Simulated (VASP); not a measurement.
# Run report: Cr₂O₃, geometry relaxation (part 1 of 4)

The run: geometry relaxation of Cr₂O₃ (R-3c, 10 atoms in the cell). Method and program: Kohn-Sham DFT of a periodic cell, PBE, DFT+U, VASP PAW PBE potentials, recommended, spin-polarised (VASP 6.6.1).

The structure derives from an entry of the Crystallography Open Database.

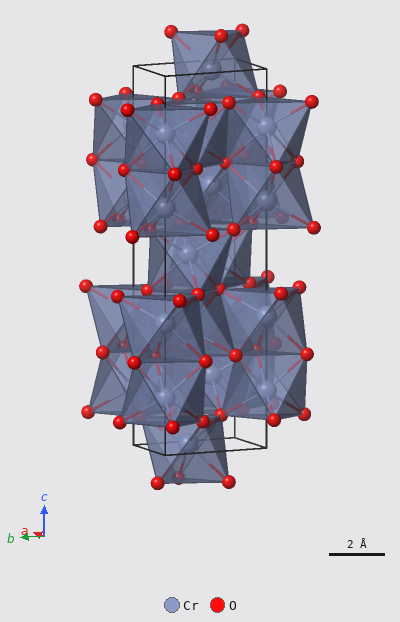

**Figure 1.** The input geometry (polyhedral view of the cell 3 times as large as that of the calculation, set on its symmetry axes, seen at an oblique angle; polyhedra are completed across the faces of the cell). An atom can appear more than once, as a periodic image.

## Results in brief

```json
{"quantity": "outcome", "value": "converged"}
{"quantity": "space group (tolerance 0.01 Å)", "value": "R-3c (167)"}
{"quantity": "electrons treated", "value": "84"}
{"quantity": "free energy", "value": "−79.2616 eV"}
{"quantity": "gap on the k-point mesh", "value": "3.11 eV"}
{"quantity": "net moment of the cell", "value": "0.00 μB"}
{"quantity": "pressure", "value": "0.02 GPa"}
{"quantity": "final volume", "value": "102.37 Å³"}
{"quantity": "largest force (length of the vector) at the end", "value": "0.003 eV/Å"}
{"quantity": "final cell", "value": "a = 5.462 Å, b = 5.462 Å, c = 5.462 Å, α = 55.21°, β = 55.21°, γ = 55.21°"}
{"quantity": "hardware", "value": "4 threads of Intel Xeon @ 2.50GHz (Skylake/Cascade Lake), 64 GiB of memory available, shared host"}
{"quantity": "wall time", "value": "29 min (CPU time 1.9 h)"}
{"quantity": "peak memory", "value": "1.4 GiB"}
```

## INCAR
```
SYSTEM = Cr2O3
ALGO = Normal ; AMIX = 0.2
AMIX_MAG = 0.8 ; BMIX = 1E-4
BMIX_MAG = 1E-4 ; EDIFF = 1E-7
EDIFFG = -0.005 ; ENCUT = 600
GGA = PE ; IBRION = 2
ISIF = 3 ; ISMEAR = 0
ISPIN = 2 ; KPAR = 4
LASPH = .True. ; LCHARG = .False.
LDAU = .True. ; LDAUJ = 0 0
LDAUL = 2 -1 ; LDAUPRINT = 1
LDAUTYPE = 2 ; LDAUU = 3.7 0
LMAXMIX = 4 ; LORBIT = 11
LREAL = .False. ; LWAVE = .False.
MAGMOM = 3 -3 -3 3 0 0 0 0 0 0 ; NELM = 150
NSW = 90 ; PREC = Accurate
SIGMA = 0.03
```

## KPOINTS
```
k-points
0
Gamma
  9 9 7
  0 0 0
```

## POSCAR
```
Cr2O3                                   
1.0
    2.5310633094      1.4613100807      4.6158508001
   -2.5310633094      1.4613100807      4.6158508001
    0.0000000000     -2.9226201614      4.6158508001
  Cr              O             
     4     6
Direct
     0.3480586527491870    0.3480586527491870    0.3480586527491870
     0.1519413472508130    0.1519413472508130    0.1519413472508130
     0.6519413472508129    0.6519413472508129    0.6519413472508129
     0.8480586527491871    0.8480586527491871    0.8480586527491871
     0.5537551566131734    0.9462448433868266    0.2500000000000000
     0.2499999999999786    0.5537551566131521    0.9462448433868694
     0.9462448433868479    0.2500000000000214    0.5537551566131306
     0.4462448433868265    0.0537551566131735    0.7500000000000000
     0.7500000000000214    0.4462448433868481    0.0537551566131306
     0.0537551566131520    0.7499999999999786    0.4462448433868694
```

Launched with:
```bash
cat potpaw_PBE.64/Cr_pv/POTCAR potpaw_PBE.64/O/POTCAR > POTCAR
mpirun -np 4 vasp_std > vasp.out
```

## OSZICAR
```
N       E                     dE             d eps       ncg     rms          rms(c)
DAV:   1     0.129127334059E+04    0.12913E+04   -0.50794E+04 32488   0.213E+03
DAV:   2     0.111997402657E+03   -0.11793E+04   -0.11389E+04 32264   0.612E+02
DAV:   3    -0.825263166693E+02   -0.19452E+03   -0.19041E+03 44232   0.215E+02
DAV:   4    -0.916898766341E+02   -0.91636E+01   -0.88477E+01 38200   0.468E+01
DAV:   5    -0.919208627205E+02   -0.23099E+00   -0.23036E+00 38788   0.778E+00    0.402E+01
DAV:   6    -0.787266503492E+02    0.13194E+02   -0.59392E+01 43228   0.471E+01    0.239E+01
DAV:   7    -0.790104788694E+02   -0.28383E+00   -0.17155E+01 46016   0.248E+01    0.179E+01
DAV:   8    -0.791747874763E+02   -0.16431E+00   -0.36458E+00 42220   0.170E+01    0.131E+01
DAV:   9    -0.791964347059E+02   -0.21647E-01   -0.98727E-01 44270   0.104E+01    0.596E+00
DAV:  10    -0.792627203186E+02   -0.66286E-01   -0.18822E-01 38424   0.322E+00    0.740E-01
DAV:  11    -0.792601829822E+02    0.25373E-02   -0.45653E-02 45592   0.165E+00    0.343E-01
DAV:  12    -0.792613496518E+02   -0.11667E-02   -0.10087E-02 40522   0.105E+00    0.222E-01
DAV:  13    -0.792614581403E+02   -0.10849E-03   -0.18708E-03 41016   0.481E-01    0.886E-02
DAV:  14    -0.792614897021E+02   -0.31562E-04   -0.42184E-04 37668   0.226E-01    0.640E-02
DAV:  15    -0.792615190105E+02   -0.29308E-04   -0.66175E-05 41392   0.592E-02    0.289E-02
DAV:  16    -0.792615215688E+02   -0.25583E-05   -0.18657E-05 41022   0.421E-02    0.222E-02
DAV:  17    -0.792615252699E+02   -0.37011E-05   -0.46771E-06 38776   0.176E-02    0.913E-03
DAV:  18    -0.792615262489E+02   -0.97903E-06   -0.95787E-07 35090   0.726E-03    0.447E-03
DAV:  19    -0.792615266893E+02   -0.44041E-06   -0.24920E-07 26040   0.430E-03    0.211E-03
DAV:  20    -0.792615267762E+02   -0.86829E-07   -0.16746E-07 24730   0.318E-03
   1 F= -.79261527E+02 E0= -.79261527E+02  d E =-.792615E+02  mag=    -0.0000
       N       E                     dE             d eps       ncg     rms          rms(c)
DAV:   1    -0.792624220158E+02   -0.89533E-03   -0.25021E-02 32762   0.136E+00    0.261E-01
DAV:   2    -0.792618982478E+02    0.52377E-03   -0.11459E-03 34536   0.320E-01    0.153E-01
DAV:   3    -0.792616109953E+02    0.28725E-03   -0.53120E-04 35762   0.172E-01    0.852E-02
DAV:   4    -0.792615497599E+02    0.61235E-04   -0.28077E-04 37546   0.892E-02    0.373E-02
DAV:   5    -0.792615467180E+02    0.30419E-05   -0.10136E-05 46940   0.198E-02    0.259E-02
DAV:   6    -0.792615455026E+02    0.12155E-05   -0.37110E-06 43718   0.124E-02    0.152E-02
DAV:   7    -0.792615455273E+02   -0.24764E-07   -0.68096E-07 40014   0.473E-03
   2 F= -.79261546E+02 E0= -.79261546E+02  d E =-.187511E-04  mag=    -0.0000
       N       E                     dE             d eps       ncg     rms          rms(c)
DAV:   1    -0.792616895053E+02   -0.14400E-03   -0.36636E-03 32588   0.520E-01    0.101E-01
DAV:   2    -0.792616123947E+02    0.77111E-04   -0.16850E-04 34728   0.123E-01    0.589E-02
DAV:   3    -0.792615696422E+02    0.42753E-04   -0.77794E-05 35556   0.655E-02    0.330E-02
DAV:   4    -0.792615597465E+02    0.98957E-05   -0.42065E-05 37588   0.348E-02    0.143E-02
DAV:   5    -0.792615588991E+02    0.84741E-06   -0.15191E-06 46832   0.764E-03    0.975E-03
DAV:   6    -0.792615583427E+02    0.55637E-06   -0.51160E-07 34150   0.465E-03    0.550E-03
DAV:   7    -0.792615581997E+02    0.14301E-06   -0.89403E-08 19292   0.208E-03    0.358E-03
DAV:   8    -0.792615581285E+02    0.71199E-07   -0.67474E-08 17924   0.178E-03
   3 F= -.79261558E+02 E0= -.79261558E+02  d E =-.313524E-04  mag=    -0.0000
```

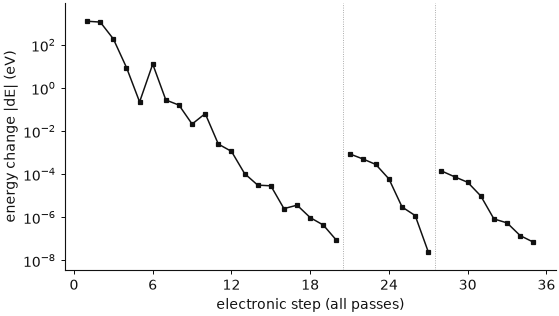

**Figure 2.** Convergence of the self-consistent field: energy change |dE| against the electronic step. Each stretch between dotted lines is the SCF of one geometry step of a relaxation. The 3 ionic steps take 7 to 20 electronic steps each. The density is held fixed in the first few steps, and dE rises again when its update begins.

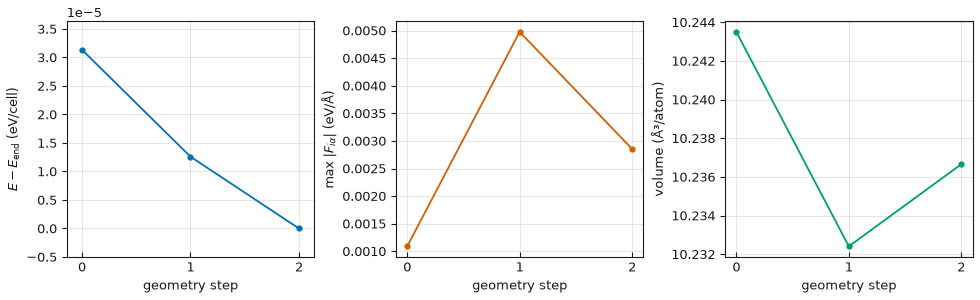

**Figure 3.** Progress of the relaxation, step by step (steps are counted from 0). The atoms keep their places relative to the cell (all moves are under 0.005 Å). The volume changes by −0.1 %, with a = b 5.062 → 5.061 Å (0.0 %), c 13.848 → 13.842 Å (0.0 %). The space group stays R-3c (No. 167). After 2 geometry steps the energy has fallen by next to nothing (0.0 meV per cell of the calculation). The largest force component goes from 0.0011 to 0.0029 eV/Å.

## Parts of OUTCAR
```
SYSTEM = Cr2O3
   AMIX = 0.2
   AMIX_MAG = 0.8
   EDIFF = 1E-7
   EDIFFG = -0.005
   ENCUT = 600
   GGA = PE
   IBRION = 2
   ISIF = 3
   ISMEAR = 0
   ISPIN = 2
   LASPH = .True.
   LORBIT = 11
   LREAL = .False.
   NELM = 150
   NSW = 90
   PREC = Accurate

 ion  position               nearest neighbor table
   1  0.348  0.348  0.348-   9 2.01   8 2.01  10 2.01   6 2.05   7 2.05   5 2.05   2 2.72   3 2.95
                             3 2.95   3 2.95
   2  0.152  0.152  0.152-  10 2.01   8 2.01   9 2.01   7 2.05   6 2.05   5 2.05   1 2.72   4 2.95
                             4 2.95   4 2.95
   3  0.652  0.652  0.652-   6 2.01   5 2.01   7 2.01   9 2.05  10 2.05   8 2.05   4 2.72   1 2.95
                             1 2.95   1 2.95
   4  0.848  0.848  0.848-   7 2.01   5 2.01   6 2.01  10 2.05   9 2.05   8 2.05   3 2.72   2 2.95
                             2 2.95   2 2.95
   5  0.554  0.946  0.250-   3 2.01   4 2.01   1 2.05   2 2.05
   6  0.250  0.554  0.946-   3 2.01   4 2.01   1 2.05   2 2.05
   7  0.946  0.250  0.554-   4 2.01   3 2.01   2 2.05   1 2.05
   8  0.446  0.054  0.750-   1 2.01   2 2.01   3 2.05   4 2.05
   9  0.750  0.446  0.054-   1 2.01   2 2.01   3 2.05   4 2.05
  10  0.054  0.750  0.446-   2 2.01   1 2.01   4 2.05   3 2.05

  LATTYP: Found a trigonal (rhomboedric) cell.
 ALAT       =     5.4633128445
 COS(alpha) =     0.5707365901

  Lattice vectors:

 A1 = (   2.5310633094,   1.4613100807,   4.6158508001)
 A2 = (  -2.5310633094,   1.4613100807,   4.6158508001)
 A3 = (   0.0000000000,  -2.9226201614,   4.6158508001)

Analysis of symmetry for initial positions (statically):
=====================================================================
 Subroutine PRICEL returns:
 Original cell was already a primitive cell.

 Routine SETGRP: Setting up the symmetry group for a
 trigonal (rhombohedral) supercell.

 Subroutine GETGRP returns: Found 12 space group operations
 (whereof  6 operations were pure point group operations)
 out of a pool of 12 trial point group operations.

The static configuration has the point symmetry S_6 .
 The point group associated with its full space group is D_3d.

Analysis of symmetry for dynamics (positions and initial velocities):
=====================================================================
 Subroutine PRICEL returns:
 Original cell was already a primitive cell.

 Routine SETGRP: Setting up the symmetry group for a
 trigonal (rhombohedral) supercell.

 Subroutine GETGRP returns: Found 12 space group operations
 (whereof  6 operations were pure point group operations)
 out of a pool of 12 trial point group operations.

The dynamic configuration has the point symmetry S_6 .
 The point group associated with its full space group is D_3d.

Analysis of structural, dynamic, and magnetic symmetry:
=====================================================================
 Subroutine PRICEL returns:
 Original cell was already a primitive cell.

 Routine SETGRP: Setting up the symmetry group for a
 trigonal (rhombohedral) supercell.

 Subroutine GETGRP returns: Found 12 space group operations
 (whereof  6 operations were pure point group operations)
 out of a pool of 12 trial point group operations.

The overall configuration has the point symmetry S_6 .
 The point group associated with its full space group is D_3d.

 Subroutine INISYM returns: Found 12 space group operations
 (whereof  6 operations are pure point group operations),
 and found     1 'primitive' translations

----------------------------------------------------------------------------------------

                                     Primitive cell

  volume of cell :     102.4350

  direct lattice vectors                    reciprocal lattice vectors
     2.531063309  1.461310081  4.615850800     0.197545434  0.114052910  0.072214928
    -2.531063309  1.461310081  4.615850800    -0.197545434  0.114052910  0.072214928
     0.000000000 -2.922620161  4.615850800     0.000000000 -0.228105819  0.072214928

  length of vectors
     5.463312845  5.463312845  5.463312843     0.239263998  0.239263998  0.239263998

  position of ions in fractional coordinates (direct lattice)
     0.348058653  0.348058653  0.348058653
     0.151941347  0.151941347  0.151941347
     0.651941347  0.651941347  0.651941347
     0.848058653  0.848058653  0.848058653
     0.553755157  0.946244843  0.250000000
     0.250000000  0.553755157  0.946244843
     0.946244843  0.250000000  0.553755157
     0.446244843  0.053755157  0.750000000
     0.750000000  0.446244843  0.053755157
     0.053755157  0.750000000  0.446244843

  ion indices of the primitive-cell ions
   primitive index   ion index
                 1           1
                 2           2
                 3           3
                 4           4
                 5           5
                 6           6
                 7           7
                 8           8
                 9           9
                10          10

----------------------------------------------------------------------------------------

 KPOINTS: k-points

Automatic generation of k-mesh.
 Grid dimensions read from file:
 generate k-points for:    9    9    7

 Generating k-lattice:

  Cartesian coordinates                     Fractional coordinates (reciprocal lattice)
     0.021949493  0.012672546  0.008023881     0.111111111  0.000000000  0.000000000
    -0.021949493  0.012672546  0.008023881     0.000000000  0.111111111  0.000000000
     0.000000000 -0.032586546  0.010316418     0.000000000  0.000000000  0.142857143

  Length of vectors
     0.026584889  0.026584889  0.034180571

  Shift w.r.t. Gamma in fractional coordinates (k-lattice)
     0.000000000  0.000000000  0.000000000

 -----------------------------------------------------------------------------
|                                                                             |
|           W    W    AA    RRRRR   N    N  II  N    N   GGGG   !!!           |
|           W    W   A  A   R    R  NN   N  II  NN   N  G    G  !!!           |
|           W    W  A    A  R    R  N N  N  II  N N  N  G       !!!           |
|           W WW W  AAAAAA  RRRRR   N  N N  II  N  N N  G  GGG   !            |
|           WW  WW  A    A  R   R   N   NN  II  N   NN  G    G                |
|           W    W  A    A  R    R  N    N  II  N    N   GGGG   !!!           |
|                                                                             |
|     Your reciprocal lattice and k-lattice belong to different lattice       |
|     classes:                                                                |
|                                                                             |
|        The reciprocal lattice is rhombohedral (trigonal),                   |
|        whereas your k-lattice is base-centered monoclinic.                  |
|                                                                             |
|     Results are often still useful ...                                      |
|                                                                             |
 -----------------------------------------------------------------------------

 WARNING: IBZKPT: internal override: KBLOWUP is changed to .FALSE.
      ... skipping the blow-up phase ...

 Subroutine IBZKPT returns following result:
 ===========================================

 Found    160 irreducible k-points:
```
